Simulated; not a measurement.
**HgS (Cinnabar): the dielectric response by several routes**

Aim: the electronic dielectric constant of HgS (Cinnabar) by perturbation theory, a sum over states and the RPA step of G0W0.

Program: an electronic-structure code. Level of theory: linear response on PBE, plane waves, PAW. Results are calculated unless marked as measured.

**1. The structure**

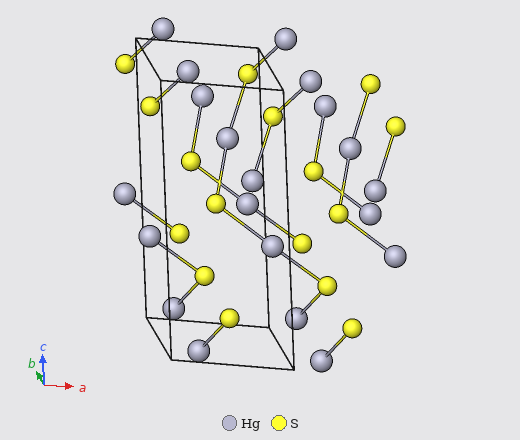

The starting structure, seen slightly off an axis (mercury light grey, sulfur yellow). 2×2×1 cells are drawn. Some periodic images of atoms are drawn too.

Structure file:

```cif
data_structure
_symmetry_space_group_name_H-M 'P 1'
_symmetry_Int_Tables_number 1
_cell_length_a 4.1450
_cell_length_b 4.1450
_cell_length_c 9.4960
_cell_angle_alpha 90.000
_cell_angle_beta 90.000
_cell_angle_gamma 120.000
_cell_volume 141.29
loop_
_atom_site_label
_atom_site_type_symbol
_atom_site_fract_x
_atom_site_fract_y
_atom_site_fract_z
_atom_site_occupancy
Hg1 Hg 0.71980 0.00000 0.66667 1
Hg2 Hg 0.00000 0.71980 0.33333 1
Hg3 Hg 0.28020 0.28020 0.00000 1
S4 S 0.48890 0.00000 0.16667 1
S5 S 0.00000 0.48890 0.83333 1
S6 S 0.51110 0.51110 0.50000 1
```

The cell and positions come from the Crystallography Open Database and are kept as given unless a step says otherwise. Spin-orbit coupling is left out unless a step names it. The default PAW set here is soft_2. Its files were made with PBE.

**2. Response to a homogeneous field**

The response to a uniform field gives ε∞, a yardstick for the screening that GW builds on its mesh.

This step: dielectric response by perturbation theory, PBE, plane waves, PAW.

Contents of input.yaml:

```yaml
crystal:
  lattice:
    - [4.145, 0.0, 0.0]
    - [-2.0725, 3.5896752987, 0.0]
    - [0.0, 0.0, 9.496]
  atoms:
    - { symbol: Hg, position: [0.7198, 0.0, 0.6666666667] }
    - { symbol: Hg, position: [0.0, 0.7198, 0.3333333333] }
    - { symbol: Hg, position: [0.2802, 0.2802, 0.0] }
    - { symbol: S, position: [0.4889, 0.0, 0.1666666667] }
    - { symbol: S, position: [0.0, 0.4889, 0.8333333333] }
    - { symbol: S, position: [0.5111, 0.5111, 0.5] }
kpoints:
  mp_grid: { grid: [6, 6, 2] }
hamiltonian:
  xc: pbe
scf:
  occupations: { method: fixed }
dielectric: {}
```

On the command line:

```
dft run input.yaml --threads 3 --pin off --max-ram 92160MiB --backend cuda --events-out ev --progress --plain --runs-dir out --devices 1 --max-vram 13GiB  # rebuilt from the run's record
```

Numbers of over 12 decimals in the logs are rounded to 6 here.

What it wrote:

```text
GPUs: using 1 of 1 available (devices: 1).
Engine: dft, x86_64-unknown-linux-gnu
Pseudopotentials: kind: paw
Pseudopotential: Hg, paw, valence charge 20, recommended cutoff 420 eV (normal), Hg.paw
Pseudopotential: S, paw, valence charge 6, recommended cutoff 420 eV (normal), S.paw
Functional definition: PBE
  parameter kappa = 0.804
  parameter beta = 0.066725
  exchange = pbe_x(kappa = kappa, mu = beta*pi^2/3)
  correlation = pbe_c(beta = beta)
device memory: the entry about to start is reckoned to put 3.2 GiB on a device that reports 39.7 GiB free (of which the cap on the GPU budget leaves the run 13.0 GiB)
GPU FFT provider: cuFFT
GPU libraries: cuBLAS 13.8.2, cuFFT 12.4.0, cuSOLVER 12.3.4
Crystal: 6 atoms, lattice volume = 141.293 Å³
Basis set: ecut = 420 eV, 2683 PW (Γ), exchange–correlation on 60×60×144 points (8 copies of the dense FFT grid, shifted against one another)
Bands: 47, of which v1, the nominal top of the filled ones, is band 39 counted from 1 (38 counted from 0)
Symmetry: 6 space group operations
k-points: 40 of 72 (irreducible under 1 space group operation, time reversal used)
Non-local potential: Hg, projectors of the file, l = 0: 3, l = 1: 2, l = 2: 2, l = 3: 1
Non-local potential: S, projectors of the file, l = 0: 2, l = 1: 2, l = 2: 2
PAW form: soft (Blöchl's): semilocal exchange-correlation on the pseudo side does not see the compensation charge
PAW one-centre angular grid: Hg, 590 points (default); XC on 64 Gauss nodes
PAW one-centre angular grid: S, 110 points (default); XC on 64 Gauss nodes
Initial density: superposition of atomic densities (neutral atoms: chi_scale 0, normalization atom), corrected by the library's trained network
Initial wavefunctions: pseudopotential atomic-orbital guess
GPU buffer pool allocated for 64800 grid points (all kernels)
GPU transforms: local potential and band sums: pruned to the plane-wave sphere, on 27×27×64
Functional: x = pbe(κ = 0.804, μ = 0.219515), c = pbe(β = 0.066725)
SCF iter   1: F=—  HF=-44147.266346 eV  |F-HF|=—  |Δ(HF+E_count)|=         —  Δρ=1.51e-3  dr2=2.31e-3  ethr=1.77e-3  ⟨swp⟩=5.3  Hψ=6518  notcnv=0  defer=232
preconditioner: auto → Resta (q_TF=auto, 2.471 Å⁻¹)  ε∞=5.9  [insulator: Δε(μ)=1.446 eV  Ē_g=10.319 eV  n_scr=36 (ndim 8)  ℏωp=23.0 eV  f_vac=0.026  ε∞_Penn≈5.9]
SCF iter   2: F=—  HF=-44147.267198 eV  |F-HF|=—  |Δ(HF+E_count)|=   8.52e-4  Δρ=7.42e-4  dr2=4.29e-4  ethr=2.96e-6  ⟨swp⟩=2.1  Hψ=3430  notcnv=0  defer=235
SCF iter   3: F=—  HF=-44147.268020 eV  |F-HF|=—  |Δ(HF+E_count)|=   8.23e-4  Δρ=1.93e-4  dr2=4.10e-5  ethr=5.50e-7  ⟨swp⟩=2.0  Hψ=2896  notcnv=0  defer=237
SCF iter   4: F=—  HF=-44147.267500 eV  |F-HF|=—  |Δ(HF+E_count)|=   5.20e-4  Δρ=4.05e-5  dr2=2.50e-6  ethr=5.25e-8  ⟨swp⟩=2.0  Hψ=2880  notcnv=0  defer=180
SCF iter   5: F=—  HF=-44147.268733 eV  |F-HF|=—  |Δ(HF+E_count)|=   1.23e-3  Δρ=1.40e-5  dr2=3.22e-7  ethr=3.20e-9  ⟨swp⟩=2.8  Hψ=3119  notcnv=0  defer=89
SCF iter   6: F=—  HF=-44147.268733 eV  |F-HF|=—  |Δ(HF+E_count)|=   1.84e-7  Δρ=3.24e-6  dr2=1.74e-8  ethr=4.13e-10  ⟨swp⟩=2.0  Hψ=2847  notcnv=0  defer=89
SCF iter   7: F=—  HF=-44147.268733 eV  |F-HF|=—  |Δ(HF+E_count)|=   1.53e-8  Δρ=8.78e-7  dr2=1.12e-9  ethr=2.23e-11  ⟨swp⟩=2.0  Hψ=2878  notcnv=0  defer=89
SCF iter   8: F=-44147.268733 eV  HF=-44147.268733 eV  |F-HF|=1.46e-11  |Δ(HF+E_count)|=   1.51e-9  Δρ=1.70e-7  dr2=4.43e-11  ethr=1.00e-12  ⟨swp⟩=9.6  Hψ=7396  notcnv=0
SCF 1 converged in 8 iterations: F = -44147.268733 eV  dr2 = 4.43e-11
  greatest PAW one-centre occupation: 1.000 electrons in one spin orbital (limit 2), on the Hg atom at site 2 (counted from 0), in its partial waves of l = 0
the response reads at least the filled bands of the reference SCF and the lowest empty band at each k-point, and that SCF's band table does not vouch for those bands. The notice of the band table in this run's record says why
device memory: the entry about to start is reckoned to put 0.1 GiB (of the 0.2 GiB reckoned in all, the device holds 0.1 GiB already) on a device that reports 39.6 GiB free (of which the cap on the GPU budget leaves the run 12.9 GiB)
device memory: the entry about to start is reckoned to put 1.9 GiB (of the 1.9 GiB reckoned in all, the device holds 0.1 GiB already) on a device that reports 39.6 GiB free (of which the cap on the GPU budget leaves the run 12.9 GiB)
DFPT response loops at Γ: preconditioner auto → Resta (q_TF=auto, 2.471 Å⁻¹)  ε∞=6.4 (no band partly filled); β = 1.00, the filter's whole step (`scf.mixing.beta` (0.50) is not read by the response loops at its default; to damp them type it under 1.00, their step now; it binds the ground state too); Broyden in place of MSR1
── the response to a field inside a basis, on 8×8×4 k-points: an SCF that follows is theirs, and a resumed run solves both again ──
device memory: the entry about to start is reckoned to put 0.6 GiB on a device that reports 39.7 GiB free (of which the cap on the GPU budget leaves the run 12.9 GiB)
GPU FFT provider: cuFFT
GPU libraries: cuBLAS 13.8.2, cuFFT 12.4.0, cuSOLVER 12.3.4
Bands: 40, of which v1, the nominal top of the filled ones, is band 39 counted from 1 (38 counted from 0)
k-points: 72 of 256 (irreducible under 2 space group operations, time reversal used)
Initial density: handed on by an earlier stage of this run
Initial wavefunctions: pseudopotential atomic-orbital guess (no wavefunctions were taken with the density)
GPU buffer pool allocated for 64800 grid points (all kernels)
GPU transforms: band sums: pruned to the plane-wave sphere, on 27×27×64
Eigensolver: Dense (72 Hₖ)
SCF iter   1: F=—  HF=-44147.152502 eV  |F-HF|=—  |Δ(HF+E_count)|=         —  Δρ=3.37e-4  dr2=4.15e-5  ethr=1.00e-1
preconditioner: auto → Resta (q_TF=auto, 2.471 Å⁻¹)  ε∞=9.2  [insulator: Δε(μ)=1.532 eV  Ē_g=8.012 eV  n_scr=36 (ndim 8)  ℏωp=23.0 eV  f_vac=0.025  ε∞_Penn≈9.2]
SCF iter   2: F=—  HF=-44147.152540 eV  |F-HF|=—  |Δ(HF+E_count)|=   3.82e-5  Δρ=1.88e-4  dr2=1.49e-5  ethr=5.32e-8
SCF iter   3: F=—  HF=-44147.152557 eV  |F-HF|=—  |Δ(HF+E_count)|=   1.67e-5  Δρ=1.55e-5  dr2=3.62e-7  ethr=1.91e-8
SCF iter   4: F=-44147.152557 eV  HF=-44147.152557 eV  |F-HF|=3.74e-8  |Δ(HF+E_count)|=   1.71e-7  Δρ=5.03e-6  dr2=4.94e-8  ethr=4.65e-10
SCF 1 converged in 4 iterations: F = -44147.152557 eV  dr2 = 4.94e-8
device memory: the entry about to start is reckoned to put 0.1 GiB (of the 0.4 GiB reckoned in all, the device holds 0.3 GiB already) on a device that reports 39.0 GiB free (of which the cap on the GPU budget leaves the run 12.7 GiB)
device memory: the entry about to start is reckoned to put 3.0 GiB on a device that reports 40.0 GiB free (of which the cap on the GPU budget leaves the run 12.8 GiB)
DFPT response loops at Γ: preconditioner auto → Resta (q_TF=auto, 2.471 Å⁻¹)  ε∞=6.3 (no band partly filled); β = 1.00, the filter's whole step (`scf.mixing.beta` (0.50) is not read by the response loops at its default; to damp them type it under 1.00, their step now; it binds the ground state too); Broyden in place of MSR1
SCF converged after 8 iterations
Free energy (F): -44147.268733 eV
Harris-Foulkes:  -44147.268733 eV  (|F-HF|=1.46e-11)
Internal energy: -44147.268733 eV  (E = F + TS)
E sigma→0 (E₀):  -44147.268733 eV
Fermi energy:    8.896235 eV
--- Per-component energies (eV) ---
  E_band       = -1423.327387
  E_kinetic    = 2130.991418
  E_local      = -9767.175187  (includes V_loc(G=0)·N_el)
  E_nonlocal   = 303.545380
  E_hartree    = 4147.626067
  E_xc         = -952.221257
  E_vxc        = -1048.668237  (∫ρ·V_xc dr)
  E_paw        = -31633.418014  (= ΣΔE_a)
  E_vpaw       = -1337.275651  (= ΣTr[D̂ρ^β])
  E_aug_tail   = 0.002792  (compensation charges beyond the density's cutoff)
  E_ewald      = -8376.619933
  E_smearing   = -0.000000  (= −TS)
  E_closure    = -0.000000  (closes the sum)
  Σ components = -44147.268733   (vs F -44147.268733, Δ=0.00e0)
--- Band table (eV; the first three rows and the last of 40) ---
  k-point 0: bands = [... 35 lower, 7.5245, 8.5769, 8.8962, 8.8962, 10.3439, 12.2862, 12.2862, 13.8297, ... 4 higher]
  k-point 1: bands = [... 35 lower, 7.6170, 8.8240, 8.8924, 8.8924, 11.2644, 11.2644, 11.9394, 13.7470, ... 4 higher]
  k-point 2: bands = [... 35 lower, 7.8145, 8.1465, 8.5328, 8.7850, 10.8532, 12.4508, 12.7858, 13.1971, ... 4 higher]
  k-point 39: bands = [... 35 lower, 7.1197, 7.1768, 8.1933, 8.2366, 10.9721, 11.6311, 12.0863, 12.9928, ... 4 higher]
--- Dielectric response (ions clamped): 3 representative field directions + reference, inside a basis on a mesh of 256 k-points (Σ response iterations 15) ---
  ε∞ (high-frequency dielectric tensor):
        7.743268    -0.000000     0.000000
       -0.000000     7.743268     0.000000
        0.000000     0.000000     9.692488
  Born effective charges Z* (e; rows j = field, columns β = displacement):
    site 0:
         1.45381   -0.00000    0.00000
        -0.00000    2.32252   -0.09970
         0.00000    0.47509    2.27054
    site 1:
         2.10535    0.37616    0.08635
         0.37616    1.67099    0.04985
        -0.41144   -0.23754    2.27054
    site 2:
         2.10535   -0.37616   -0.08635
        -0.37616    1.67099    0.04985
         0.41144   -0.23754    2.27054
    site 3:
        -1.57564   -0.00000   -0.00000
        -0.00000   -2.20069   -0.17373
        -0.00000   -0.15495   -2.27054
    site 4:
        -2.04443   -0.27065    0.15045
        -0.27065   -1.73191    0.08686
         0.13419    0.07748   -2.27054
    site 5:
        -2.04443    0.27065   -0.15045
         0.27065   -1.73191    0.08686
        -0.13419    0.07748   -2.27054
  Z* charge neutrality: 1.040e-2 e pre-enforcement
  solved inside a basis spanned on kpoints, on 8×8×4 k-points, its susceptibility summed on 12×12×6: ε∞ is read to err by 2.9e-2, Z* by 2.5e-2 e (field_mesh: kpoints solves on kpoints); Z* is corrected for what the basis lacks
```

Wall time 40 s (1 × NVIDIA H100 80GB HBM3 (shared by 6 runs) with 3 threads of AMD EPYC 7R13 (Zen 3), shared host); peak memory 2.7 GiB; 88 s of CPU time.

This step gave:

| Quantity | Value |
| --- | --- |
| stated error of ε∞ | 0.029 |

One over ε∞ averages 0.12, well under the quarter of exact exchange in PBE0, which by this rule of thumb may open the gap too far.

High-frequency dielectric tensor:

```
7.74 0.00 0.00
0.00 7.74 0.00
0.00 0.00 9.69
```

Born effective charge (e), principal values of the symmetric part by kind of site:

```csv
atom,atoms with these values,low,middle,high,mean
Hg1,3,1.45,2.11,2.49,2.02
S4,3,-2.40,-2.07,-1.58,-2.02
```

In full for Hg1:

```
 1.45  0.00  0.00
 0.00  2.32 -0.10
 0.00  0.48  2.27
```

**3. Independent-particle spectrum**

The independent-particle spectrum shows where the oscillator strength lies, before excitons and local fields.

This step: independent-particle optics on PBE, plane waves, PAW.

input.yaml: that of step 2 with these lines changed.

```diff
@@ -13,3 +13,3 @@
 kpoints:
-  mp_grid: { grid: [6, 6, 2] }
+  mp_grid: { grid: [6, 6, 4] }
 hamiltonian:
@@ -18,2 +18,4 @@
   occupations: { method: fixed }
-dielectric: {}
+  n_extra_bands: 96
+output:
+  optics: { e_range: [0, 25], de: 0.1, sigma: 0.2 }
```

What it wrote:

```text
[...]
GPUs: using 1 of 1 available (devices: 1).
[...]
GPU FFT provider: cuFFT
GPU libraries: cuBLAS 13.8.2, cuFFT 12.4.0, cuSOLVER 12.3.4
Crystal: 6 atoms, lattice volume = 141.293 Å³
Basis set: ecut = 420 eV, 2683 PW (Γ)
Bands: 135, of which v1, the nominal top of the filled ones, is band 39 counted from 1 (38 counted from 0)
Symmetry: 6 space group operations
[...]
k-points: 24 of 144 (time reversal used)
[...]
GPU buffer pool allocated for 57600 grid points (all kernels)
[...]
SCF iter   1: F=—  HF=-44147.268189 eV  |F-HF|=—  |Δ(HF+E_count)|=         —  Δρ=1.50e-3  dr2=2.11e-3  ethr=1.77e-3  ⟨swp⟩=4.0  Hψ=10814  notcnv=0  defer=2168
[...]
SCF iter   9: F=-44147.272421 eV  HF=-44147.272421 eV  |F-HF|=7.28e-12  |Δ(HF+E_count)|=  1.46e-11  Δρ=2.14e-8  dr2=4.93e-13  ethr=1.00e-12  ⟨swp⟩=12.3  Hψ=22560  notcnv=0
SCF 1 converged in 9 iterations: F = -44147.272421 eV  dr2 = 4.93e-13
[...]
Optics k sum: 0 of 24 k-points
Optics k sum: 2 of 24 k-points
[...]
Optics k sum: 24 of 24 k-points
[...]
SCF converged after 9 iterations
Free energy (F): -44147.272421 eV
[...]
Internal energy: -44147.272421 eV  (E = F + TS)
E sigma→0 (E₀):  -44147.272421 eV
Fermi energy:    8.929529 eV
[...]
--- Band table (eV; the first three rows and the last of 24) ---
  k-point 0: bands = [... 35 lower, 7.5240, 8.5758, 8.8955, 8.8955, 10.3435, 12.2858, 12.2858, 13.8294, ... 92 higher]
  k-point 1: bands = [... 35 lower, 7.6520, 8.7262, 8.8456, 8.9295, 10.6051, 11.9650, 12.0886, 13.7230, ... 92 higher]
  k-point 2: bands = [... 35 lower, 7.6164, 8.8232, 8.8916, 8.8916, 11.2639, 11.2639, 11.9392, 13.7466, ... 92 higher]
  k-point 23: bands = [... 35 lower, 6.8919, 6.9634, 6.9634, 8.3438, 11.6695, 12.3242, 12.3242, 13.8637, ... 92 higher]
```

It took 45 s on 1 × NVIDIA H100 80GB HBM3 (shared by 6 runs) with 3 threads; peak memory 1.9 GiB.

Numbers from this step:

```yaml
eps_infinity_without_local_fields_xx_yy_zz: 8.681, 8.681, 10.27
electrons_in_the_f_sum_xx_yy_zz: 56.52, 56.52, 56.56
bands_in_the_explicit_sum_the_static_value_is_completed_to_all_bands: 135
```

The sum gives ε∞ = 8.68 and 10.27 without local fields.

The ε₂ has structure finer than the step of the table below, so its rows give means over 2 eV, whole bins alone (the curve runs from 0 to 25 eV). Peaks (eV: height): xx=yy 4.0: 15.7, 5.9: 8.81; zz 3.5: 17.7.

Independent particles, no local fields, Gaussian width 0.2 eV. Table of ε₂ by photon energy; means over each step:

```csv
photon energy (eV),xx=yy,zz
2,1.52,2.93
4,11.7,14.8
6,6.79,5.96
8,3.47,3.56
10,2.55,2.56
12,1.81,1.69
14,1.20,0.917
16,0.983,0.975
18,0.800,0.823
20,0.722,0.658
22,0.602,0.543
24,0.522,0.473
```

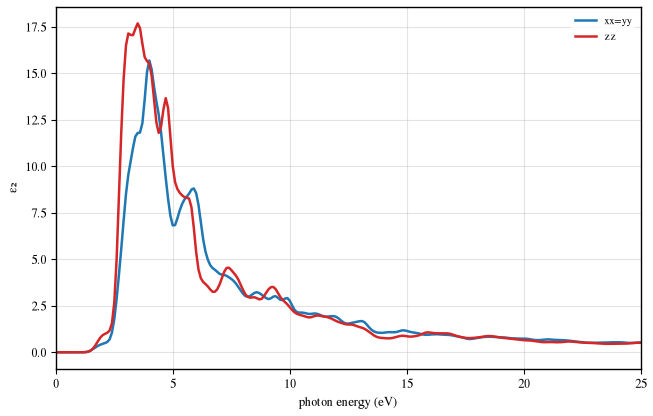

ε₂, plotted against photon energy.

(Part 1 of 2 ends here.)

[Paths, hosts, dates, memory and timing lines, banners, echoed tables and standing remarks are left out of the program output.]

[Logs are printed without paths, hosts, clocks, repeated set-up lines and the standing remarks that a program may print on its own settings, such as how far it seeks lower states.]

[Runs of the session that timed out or met a known fault of the program may be left out.]

[Cells called generated may have been cut or substituted from an entry of the Crystallography Open Database or the Materials Project.]

[Hosts, paths, dates, database ids (printed as entryN), source tags and the programs' standing remarks are cut or masked in the printed files.]
